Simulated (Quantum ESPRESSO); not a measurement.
Consider InAs, space group F-43m.

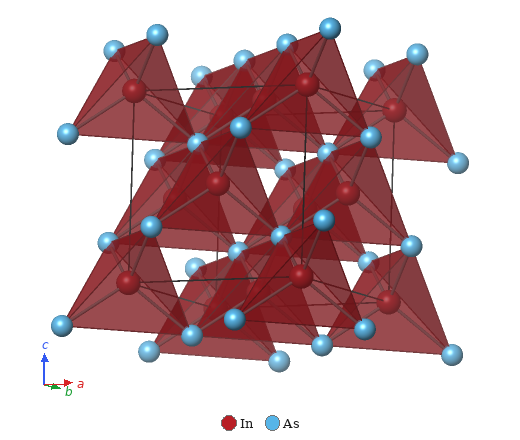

The structure (indium red, arsenic blue). Some periodic images of atoms are drawn too.

Symmetry: F-43m, No. 216, cubic system. The conventional cell has a = 6.016 Å, b = 6.016 Å, c = 6.016 Å, α = 90.00°, β = 90.00°, γ = 90.00°. In has 4 As at 2.60 Å nearest. As has 4 In at 2.60 Å nearest. Farther neighbours are not listed.

```xyz
2
Lattice="-3.0079 0.0000 3.0079 0.0000 3.0079 3.0079 -3.0079 3.0079 0.0000" Properties=species:S:1:pos:R:3 pbc="T T T"
In    0.0000    0.0000    0.0000
As   -1.5039    1.5039    1.5039
```

Method: DFT LDA, scalar-relativistic, plane waves, GBRV ultrasoft pseudopotentials (Quantum ESPRESSO 7.5). Run with cutoff 50 Ry, 8×8×8 k-mesh, fixed occupations, response threshold 1.00e-18, field response on, q point (0, 0, 0).

The database entry behind the starting cell differs from later determinations by our own check (about 0.4 % short), so it need not match the best structure at ambient conditions.

**Question.** Predict the Born charge (rows field, columns displacement), before the sum rule.

Neutrality makes the Born charges add up to zero, which they do to 0.01 e. The most electronegative element, As, alone carries negative charge. Mean Born charge (rows field, columns displacement), before the sum rule: In1 2.51, As2 -2.52 e.

Born charge (rows field, columns displacement), before the sum rule (e), principal values of the symmetric part by kind of site:

| atom | atoms with these values | low | middle | high | mean |
| --- | --- | --- | --- | --- | --- |
| In1 | 1 | 2.51 | 2.51 | 2.51 | 2.51 |
| As2 | 1 | -2.52 | -2.52 | -2.52 | -2.52 |

In full for As2:

```
-2.52  0.00  0.00
 0.00 -2.52  0.00
 0.00  0.00 -2.52
```

Measured cost of this study's runs, whether or not they are used above (LDA, InAs, 2 atoms, k-mesh 8×8×8, cutoff 50 Ry), all on 4 MPI ranks of Intel Xeon 6975P-C (Granite Rapids), shared host:

| program | run | wall time |
| --- | --- | --- |
| Quantum ESPRESSO's pw.x | SCF | 8.9 s |
| Quantum ESPRESSO's ph.x | phonons by linear response | 2 min |

Each time is that of one step. Some steps read the files of earlier runs, which need not all be listed here.

[Host names and launcher messages were left out of these logs when they were recorded.]

[Logs are printed without paths, hosts, clocks, repeated set-up lines and the standing remarks that a program may print on its own settings, such as how far it seeks lower states.]

[Hosts, paths, dates, database ids (printed as entryN), source tags and the programs' standing remarks are cut or masked in the printed files.]
